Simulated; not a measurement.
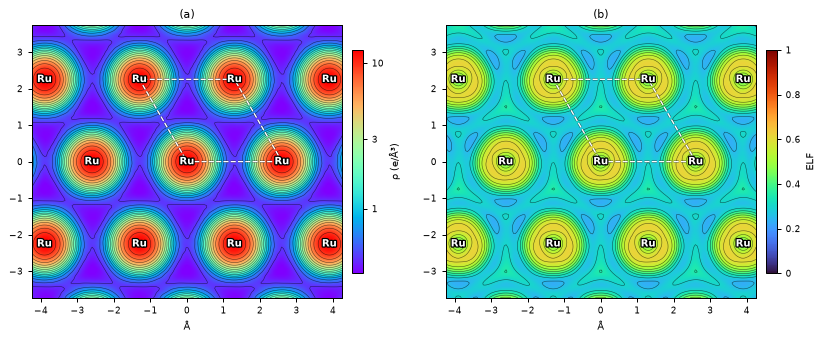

The picture shows: Ru. (a) valence pseudo-density; (b) electron localisation function on the (001) plane of the conventional cell.

Space group P6₃/mmc; computed pressure about 35 GPa in this cell; computed without spin polarisation; PAW files of the earlier set (soft_1).

Computed with an electronic-structure code, DFT PBEsol, scalar-relativistic, plane waves, PAW.

In a PAW calculation such maps are meaningful between the atoms, not at the nuclei.

**Read the bonding off the picture.**

The plane passes through Ru nuclei. Ru–Ru (2.60 Å): the density is about 0.47 e/Å³ at the midpoint; the ELF is about 0.30 at the midpoint (no shared electron pair shows on this line). Between the atoms the lowest density in this plane is 0.36 e/Å³. The features right at Ru lie inside the PAW spheres, where the map follows smoothed inner orbitals and isn't to be read closely.

**Does the calculation give a band gap?**

It is gapless in this calculation (a metal or semimetal).

Timing: the PBEsol single point behind this (2 atoms in its input) took 3.4 s (wall time) on one thread of AMD EPYC 9R45 (Zen 5), with a peak memory of 0.45 GiB. The host was shared, and the program was a development build.
